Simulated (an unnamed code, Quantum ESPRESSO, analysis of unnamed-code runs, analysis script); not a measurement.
**Where O_P puts its levels in AlP (F-43m) (Quantum ESPRESSO)**

At which Fermi levels does O_P in AlP (F-43m) change its charge? Model: a cell of 54 host atoms with 1 P taken out and 1 O put in.

Main program and level: Quantum ESPRESSO 7.5; Quantum ESPRESSO plane-wave DFT, PBEsol, GBRV 1.5 PBEsol potentials.

## 1. The structure

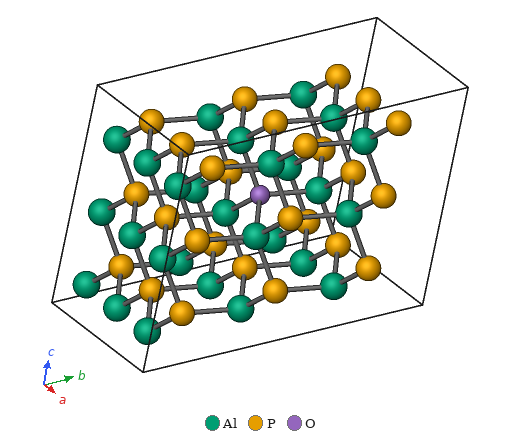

The cell as given, slightly off an axis (aluminium teal, phosphorus orange, oxygen purple).

The cell holds 54 atoms: 27 Al, 26 P and 1 O. Cell: a = 11.598 Å, b = 11.598 Å, c = 11.598 Å, α = 60.0°, β = 60.0°, γ = 60.0°. It derives from AlP (space group F-43m). Nearest the centre at fractional (0.417, 0.417, 0.417): O28 at 0.00 Å, Al45 at 2.37 Å, Al33 at 2.37 Å, Al29 at 2.37 Å, Al27 at 2.37 Å, P34 at 3.87 Å, P30 at 3.87 Å, P10 at 3.87 Å.

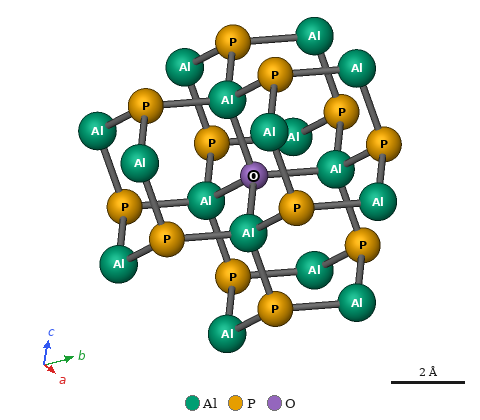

The atoms within 5 Å of the centre.

Coordinates:

```
CELL_PARAMETERS angstrom
0.00000 8.20136 8.20136
8.20136 0.00000 8.20136
8.20136 8.20136 0.00000
ATOMIC_POSITIONS crystal
Al 0.00000 0.00000 0.00000
P 0.08333 0.08333 0.08333
Al 0.00000 0.00000 0.33333
P 0.08333 0.08333 0.41667
Al 0.00000 0.00000 0.66667
P 0.08333 0.08333 0.75000
Al 0.00000 0.33333 0.00000
P 0.08333 0.41667 0.08333
Al 0.00000 0.33333 0.33333
P 0.08333 0.41667 0.41667
Al 0.00000 0.33333 0.66667
P 0.08333 0.41667 0.75000
Al 0.00000 0.66667 0.00000
P 0.08333 0.75000 0.08333
Al 0.00000 0.66667 0.33333
P 0.08333 0.75000 0.41667
Al 0.00000 0.66667 0.66667
P 0.08333 0.75000 0.75000
Al 0.33333 0.00000 0.00000
P 0.41667 0.08333 0.08333
Al 0.33333 0.00000 0.33333
P 0.41667 0.08333 0.41667
Al 0.33333 0.00000 0.66667
P 0.41667 0.08333 0.75000
Al 0.33333 0.33333 0.00000
P 0.41667 0.41667 0.08333
Al 0.33333 0.33333 0.33333
O 0.41667 0.41667 0.41667
Al 0.33333 0.33333 0.66667
P 0.41667 0.41667 0.75000
Al 0.33333 0.66667 0.00000
P 0.41667 0.75000 0.08333
Al 0.33333 0.66667 0.33333
P 0.41667 0.75000 0.41667
Al 0.33333 0.66667 0.66667
P 0.41667 0.75000 0.75000
Al 0.66667 0.00000 0.00000
P 0.75000 0.08333 0.08333
Al 0.66667 0.00000 0.33333
P 0.75000 0.08333 0.41667
Al 0.66667 0.00000 0.66667
P 0.75000 0.08333 0.75000
Al 0.66667 0.33333 0.00000
P 0.75000 0.41667 0.08333
Al 0.66667 0.33333 0.33333
P 0.75000 0.41667 0.41667
Al 0.66667 0.33333 0.66667
P 0.75000 0.41667 0.75000
Al 0.66667 0.66667 0.00000
P 0.75000 0.75000 0.08333
Al 0.66667 0.66667 0.33333
P 0.75000 0.75000 0.41667
Al 0.66667 0.66667 0.66667
P 0.75000 0.75000 0.75000
```

Known beforehand: the electronic dielectric constant, 8.58, and the static one, 10.80, from a response run on this crystal (DFPT, PBEsol, ph.x of Quantum ESPRESSO) at that run's own cell.

The cell's shortest repeat is 11.6 Å.

## 2. Quantum ESPRESSO: the charge states

Each charge needs its own total energy at its own relaxed structure. Quantum ESPRESSO starts from the structures that the unnamed code relaxed in the same cell. A uniform background keeps charged cells neutral.

Method: Quantum ESPRESSO plane-wave DFT, PBEsol, GBRV 1.5 PBEsol potentials. One state in full; the table below says how the others differ.

Input file pw.in:

```
&CONTROL
  calculation = 'relax'
  prefix = 'pwscf'
  outdir = './tmp'
  pseudo_dir = './pseudo'
  tprnfor = .true.
  disk_io = 'low'
  nstep = 70
  forc_conv_thr = 0.00078
  etot_conv_thr = 0.0001
/
&SYSTEM
  ibrav = 0
  nat = 54
  ntyp = 3
  ecutwfc = 40
  ecutrho = 324
  nbnd = 113
  occupations = 'fixed'
  tot_charge = -1
  nosym = .true.
/
&ELECTRONS
  conv_thr = 5d-08
  electron_maxstep = 100
  mixing_beta = 0.5
/
&IONS
  ion_dynamics = 'bfgs'
/
ATOMIC_SPECIES
Al    26.9815 al_pbesol_v1.uspp.F.UPF
P     30.9738 p_pbesol_v1.5.uspp.F.UPF
O     15.9990 o_pbesol_v1.2.uspp.F.UPF
CELL_PARAMETERS angstrom
   0.0000000000    8.2013632410    8.2013632410
   8.2013632410    0.0000000000    8.2013632410
   8.2013632410    8.2013632410    0.0000000000
ATOMIC_POSITIONS crystal
Al    -0.0001409071   -0.0000431771    0.0000839935
P      0.0832198953    0.0833244635    0.0834578763
[... 7 atom lines left out ...]
P      0.0904310592    0.4155202079    0.4156474759
[... 11 atom lines left out ...]
P      0.4154175360    0.0905721470    0.4156618495
[... 1 atom line left out ...]
P      0.4151758608    0.0908772194    0.7461429486
[... 1 atom line left out ...]
P      0.4153960020    0.4155209761    0.0906572943
Al     0.3439070710    0.3440338479    0.3440820912
O      0.4155609836    0.4156462346    0.4156161602
Al     0.3434357964    0.3435507822    0.6345191433
[... 2 atom lines left out ...]
P      0.4151383742    0.7459633733    0.0910536124
Al     0.3433885958    0.6343478253    0.3437197542
[... 6 atom lines left out ...]
P      0.7458982452    0.0908147731    0.4154487967
[... 3 atom lines left out ...]
P      0.7458433226    0.4152564384    0.0910432021
Al     0.6342486101    0.3434771797    0.3437032799
[... 8 atom lines left out ...]
P      0.7500559765    0.7501813136    0.7503917553
K_POINTS crystal
1
0.25 0.25 0.25 1.0
```

Input file pp_potential.in:

```
&INPUTPP
  prefix = 'pwscf'
  outdir = './tmp'
  filplot = 'potential.dat'
  plot_num = 11
/
&PLOT
  nfile = 1
  filepp(1) = 'potential.dat'
  iflag = 3
  output_format = 6
  fileout = 'potential.cube'
/
```

Command:

```
OMP_NUM_THREADS=1 mpirun -n 4 pw.x -in pw.in > pw.out
OMP_NUM_THREADS=1 mpirun -n 4 pp.x -in pp_potential.in > pp_potential.out
```

What it wrote:

```text
[shortened: banners, details of potentials and solvers, and blank lines are left out]
     bravais-lattice index     =            0
     lattice parameter (alat)  =      21.9179  a.u.
     unit-cell volume          =    7445.3435 (a.u.)^3
     number of atoms/cell      =           54
     number of atomic types    =            3
     number of electrons       =       218.00
     number of Kohn-Sham states=          113
     kinetic-energy cutoff     =      40.0000  Ry
     charge density cutoff     =     324.0000  Ry
     scf convergence threshold =      5.0E-08
     mixing beta               =       0.5000
     number of iterations used =            8  plain     mixing
     energy convergence thresh.=      1.0E-04
     force convergence thresh. =      7.8E-04
     Exchange-correlation= SLA  PW   PSX  PSC
                           (   1   4  10   8   0   0   0)
     nstep                     =           70
     crystal axes: (cart. coord. in units of alat)
               a(1) = (   0.000000   0.707107   0.707107 )
               a(2) = (   0.707107   0.000000   0.707107 )
               a(3) = (   0.707107   0.707107   0.000000 )
     PseudoPot. # 1 for Al read from file:
     al_pbesol_v1.uspp.F.UPF
     Pseudo is Ultrasoft + core correction, Zval =  3.0
[...]
PseudoPot. # 2 for P  read from file:
     p_pbesol_v1.5.uspp.F.UPF
     Pseudo is Ultrasoft + core correction, Zval =  5.0
[...]
PseudoPot. # 3 for O  read from file:
     o_pbesol_v1.2.uspp.F.UPF
     Pseudo is Ultrasoft + core correction, Zval =  6.0
[...]
atomic species   valence    mass     pseudopotential
     Al                3.00    26.98150     Al( 1.00)
     P                 5.00    30.97380     P ( 1.00)
     O                 6.00    15.99900     O ( 1.00)
     No symmetry found
     site n.     atom                  positions (alat units)
         1        Al     tau(   1) = (   0.0000289  -0.0000402  -0.0001302  )
[...]
number of k points=     1
                       cart. coord. in units 2pi/alat
        k(    1) = (   0.1767767   0.1767767   0.1767767), wk =   2.0000000
     Dense  grid:   733645 G-vectors     FFT dimensions: ( 125, 125, 125)
     Smooth grid:   254491 G-vectors     FFT dimensions: (  90,  90,  90)
     starting charge     216.9324, renormalised to     218.0000
     Self-consistent Calculation
     iteration #  1     ecut=    40.00 Ry     beta= 0.50
     total energy              =    -615.55274964 Ry
     estimated scf accuracy    <       2.63818595 Ry
     iteration #  2     ecut=    40.00 Ry     beta= 0.50
[...]
total energy              =    -616.05471430 Ry
     estimated scf accuracy    <       0.00000011 Ry
     iteration # 12     ecut=    40.00 Ry     beta= 0.50
[...]
k = 0.1768 0.1768 0.1768 ( 31782 PWs)   bands (ev):
   -14.1109  -6.4832  -5.9127  -5.5897  -5.5896  -5.5542  -5.3813  -5.3812
[...]
highest occupied, lowest unoccupied level (ev):     5.8995    6.8645
!    total energy              =    -616.05471431 Ry
     estimated scf accuracy    <       0.00000002 Ry
[...]
convergence has been achieved in  12 iterations
     Forces acting on atoms (cartesian axes, Ry/au):
     atom    1 type  1   force =     0.00006435    0.00011058    0.00010234
[...]
Total force =     0.001422     Total SCF correction =     0.000263
[...]
bfgs converged in   1 scf cycles and   0 bfgs steps
[...]
End of BFGS Geometry Optimization
     Final energy             =    -616.0547143130 Ry
[...]
ATOMIC_POSITIONS (crystal)
Al              -0.0001409071       -0.0000431771        0.0000839935
[...]
JOB DONE.
```

Wall time 79 s (4 MPI ranks of AMD EPYC 7R43, shared host); peak memory 3.4 GiB.

The runs, on 4 MPI ranks of AMD EPYC 7R43, shared host:

```csv
charge,moment held (μB),k-points,occupations,outcome,force calls,largest force component (eV/Å),time
−1,no spin,"one point at (¼, ¼, ¼)",fixed,converged,1,0.0098,79 s
−1,no spin,2×2×2 shifted by half a step,fixed,converged,1,0.11,3.4 min
+1,no spin,"one point at (¼, ¼, ¼)",fixed,converged,2,0.016,2 min
+1,no spin,2×2×2 shifted by half a step,fixed,converged,1,0.071,3.8 min
0,1,"one point at (¼, ¼, ¼)",fixed,converged,1,0.010,2.7 min
0,1,2×2×2 shifted by half a step,fixed,converged,1,0.043,8.5 min
```

## 3. Corrections and levels

A charged cell interacts with its periodic copies and the background. The energy of a point charge, screened by the host's static dielectric constant, removes the leading part. The potential at far atoms (Gaussian weight of 0.7 Å), less the host's and less the model's, gives a shift, which enters times the charge.

The host is the defect-free supercell at the same k-points; band edges come from the unit cell, dense mesh. Chemical potentials: Al (fcc), O (O2 molecule) and P (black phosphorus), in the same program.

Quantum ESPRESSO, by state, in eV:

```csv
charge,moment (μB),"energy over the host, electrons at the valence top",point-charge term,shift at far sites,its spread,correction
−1,0,-225.716,0.186,0.007,0.006,0.179
+1,0,-228.367,0.186,-0.109,0.037,0.077
0,1,-226.978,0.000,-0.041,0.010,0.000
```

Potentials at atomic sites for charge −1, some of the atoms:

| atom | distance from the model charge, at the starting site (Å) | potential less the host's (eV) | point-charge model (eV) |
| --- | --- | --- | --- |
| Al45 | 2.061 | -0.214 | 0.285 |
| Al27 | 2.064 | -0.250 | 0.284 |
| P10 | 3.796 | -0.003 | 0.016 |
| P40 | 3.799 | -0.012 | 0.016 |
| P12 | 3.801 | -0.011 | 0.016 |
| P30 | 3.805 | 0.003 | 0.015 |
| Al35 | 4.508 | -0.035 | -0.026 |
| Al43 | 4.512 | -0.041 | -0.027 |
| Al39 | 4.513 | -0.040 | -0.027 |
| Al11 | 4.515 | -0.040 | -0.027 |
| P6 | 5.458 | -0.043 | -0.062 |
| P18 | 5.463 | -0.039 | -0.063 |
| Al9 | 5.949 | -0.047 | -0.052 |
| Al3 | 5.955 | -0.036 | -0.052 |
| P4 | 6.690 | -0.058 | -0.063 |
| P2 | 6.695 | -0.066 | -0.063 |
| Al37 | 7.101 | -0.073 | -0.077 |
| Al1 | 7.102 | -0.078 | -0.077 |

Levels between the charges obtained, the lowest state of each, in eV from the valence top:

```csv
level,corrected,uncorrected
(+1/0),1.311,1.389
(0/−1),1.441,1.262
```

Limit set by the element alone; other compounds of these elements are not counted. Chemical potentials from the elements' reference states: Al 0.00 eV, P -1.14 eV, O 0.00 eV. Formation energies (Al-rich), with the Fermi level at the valence top and at the conduction bottom (gap 1.45 eV):

```
charge  at valence top (eV)  at conduction bottom (eV)  correction included (eV)
    +1                -3.58                      -2.13                      0.08
     0                -2.27                      -2.27                      0.00
    −1                -0.82                      -2.27                      0.18
```

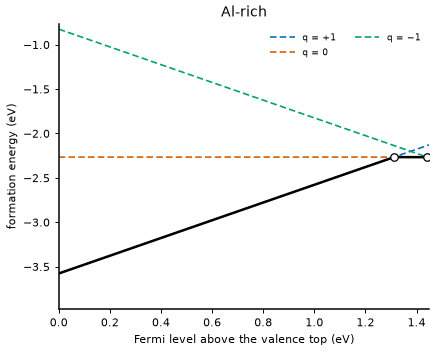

Formation energy against Fermi level; the thick line follows the lowest charge state and circles mark the transition levels.

Limit set by the element alone; other compounds of these elements are not counted. Chemical potentials from the elements' reference states: P 0.00 eV, Al -1.14 eV, O 0.00 eV. Formation energy by charge state (P-rich; gap 1.45 eV):

| charge | at valence top (eV) | at conduction bottom (eV) | correction included (eV) |
| --- | --- | --- | --- |
| +1 | -2.44 | -0.99 | 0.08 |
| 0 | -1.12 | -1.12 | 0.00 |
| −1 | 0.32 | -1.13 | 0.18 |

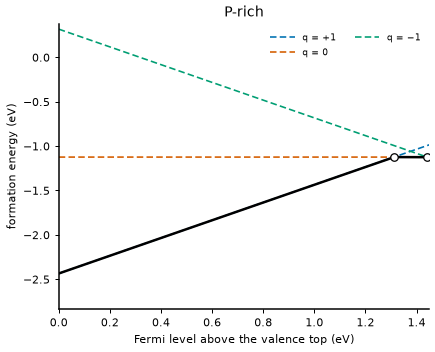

Formation energy against Fermi level; the thick line follows the lowest charge state and circles mark the transition levels.

## 4. Results

| Item | Value |
| --- | --- |
| gap of the host | 1.45 eV |
| formation energy at charge plus 1, Fermi level at the valence top, the exchanged atoms from their elements | -2.44 eV |
| formation energy at charge 0, Fermi level at the valence top, the exchanged atoms from their elements | -1.12 eV |
| formation energy at charge minus 1, Fermi level at the valence top, the exchanged atoms from their elements | 0.32 eV |

In words: With Quantum ESPRESSO, O_P has (+1/0) at 1.31 and (0/−1) at 1.44 eV from the valence top, in doubt (see the remarks), in a gap of 1.45 eV (charges −1 to +1 were run). The largest correction, 0.179 eV at charge −1, is 0.186 eV from the point charge and -0.007 eV from the shift. (+1/0) stands at 1.31 eV corrected and at 1.43 eV with the shift of the neutral cell alone and (0/−1) stands at 1.44 eV corrected and at 1.30 eV with the shift of the neutral cell alone; the second value is within 0.25 eV of a band edge or past it. The correction assumes a bound carrier. (+1/0) and (0/−1) lie within 0.15 eV of a band edge, inside the error of the method. At the relaxations' single k-point the defect-free supercell missed the unit cell's energy by 0.09 eV an atom, so the energies were taken again on a 2×2×2 mesh, where forces reach 0.11 eV/Å: the structures are not quite minima there. Under Al-rich conditions the lowest formation energy of the charges run is negative for Fermi levels from 0.00 to 1.45 eV. Under P-rich conditions the lowest formation energy of the charges run is negative for Fermi levels from 0.00 to 1.45 eV. The foreign element is taken from its own standard phase; compounds that it forms with the host's elements would lower its chemical potential, for oxides and fluorides by several eV, and raise these energies as much, so the negative values may come from the reference alone. The elemental reference is the O2 molecule, taken at 0 K, with no correction of the binding and no zero-point energy. Limits: PBEsol makes the gap too small and tends to spread out bound carriers; force components of up to 0.11 eV/Å remain in a run at the final settings.

[Logs are printed without paths, hosts, clocks, repeated set-up lines and the standing remarks that a program may print on its own settings, such as how far it seeks lower states.]

[Hosts, paths, dates, database ids (printed as entryN), source tags and the programs' standing remarks are cut or masked in the printed files.]

[Where a table of states has a column of steps, it counts the stored structures, which are thinned; the runs took as many ionic steps or more.]

[For some hosts the program warned that the k-mesh of the response run may be too coarse for force constants and the static dielectric constant; such warnings are not shown here.]
